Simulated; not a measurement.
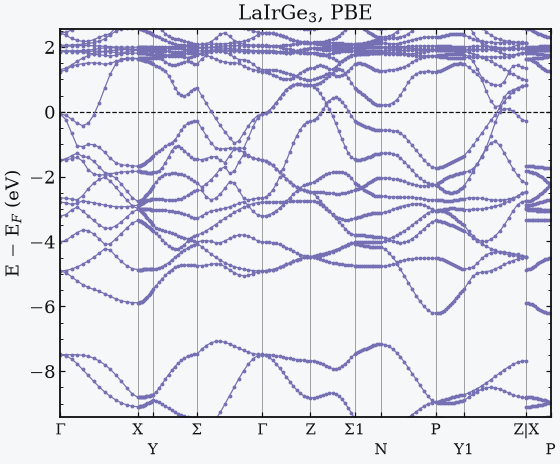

Band structure. Energies are counted from the Fermi level.

This input was run:

```yaml
crystal:
  lattice:
    - [-2.2236166581, 2.2236166581, 5.0517630417]
    - [2.2236166581, -2.2236166581, 5.0517630417]
    - [2.2236166581, 2.2236166581, -5.0517630417]
  atoms:
    - { symbol: Ir, position: [0.23877015, 0.23877015, 0.0] }
    - { symbol: La, position: [0.57852601, 0.57852601, 0.0] }
    - { symbol: Ge, position: [0.00048547, 0.00048547, 0.0] }
    - { symbol: Ge, position: [0.84262793, 0.34262793, 0.5] }
    - { symbol: Ge, position: [0.34262793, 0.84262793, 0.5] }
hamiltonian:
  xc: pbe
  pseudopotentials: { kind: paw }
kpoints:
  mp_grid: { grid: [6, 6, 6] }
  band_path:
    path:
      - [[0.0, 0.0, 0.0], [0.5, -0.5, 0.0], [0.5, -0.5, 0.0968732565], [0.2984366283, -0.2984366283, 0.2984366283], [0.0, 0.0, 0.0], [0.5, 0.5, -0.5], [0.7015633717, 0.2984366283, -0.2984366283], [0.5, 0.0, 0.0], [0.75, -0.25, -0.25], [0.9031267435, 0.0968732565, -0.5], [0.5, 0.5, -0.5]]
      - [[0.5, -0.5, 0.0], [0.75, -0.25, -0.25]]
    npoints: 14
scf:
  occupations: { method: fermi_dirac, width: 0.05 }
  n_extra_bands: 12
output:
  forces: true
  stress: true
  eigenvalues: true
  fatbands: true
  write_density: true
  write_potential: true
  elf: true
  volumetric_format: npy
```

System: LaIrGe$_{3}$, space group I4mm, 5 atoms in the primitive cell.

Level of theory: PBE, built-in PAW, no spin polarisation, no spin-orbit coupling, 6×6×6 k mesh, 420 eV cutoff, Fermi-Dirac smearing of 0.05 eV.

Q: Metal, semiconductor or insulator?

A: A metal: 3 bands cross the Fermi level along this path.

Q: Which levels at Y lie nearest to the Fermi level?

A: At Y the nearest levels lie 1.36 eV below and 1.47 eV above the Fermi level.

Spin-orbit coupling is left out, which matters for Ir. The k mesh is thin for a metal, so its Fermi level is uncertain. The cell is a database's computed one. In reduced coordinates of the cell that was run, X is (0.5, −0.5, 0), Y is (0.5, −0.5, 0.097), Σ is (0.298, −0.298, 0.298), Z is (0.5, 0.5, −0.5), Σ1 is (0.702, 0.298, −0.298), N is (0.5, 0, 0), P is (0.75, −0.25, −0.25) and Y1 is (0.903, 0.097, −0.5).

The PBE band structure behind this (5 atoms in its input) took 75 s on 2 threads of Arm Neoverse N1, with a peak memory of 0.68 GiB. The command was `dft run input.yaml --threads 2 --pin off --max-ram 5632MiB --backend cpu --events-out ev --progress --plain --runs-dir out`. The host was shared with other jobs. The program was a development build.
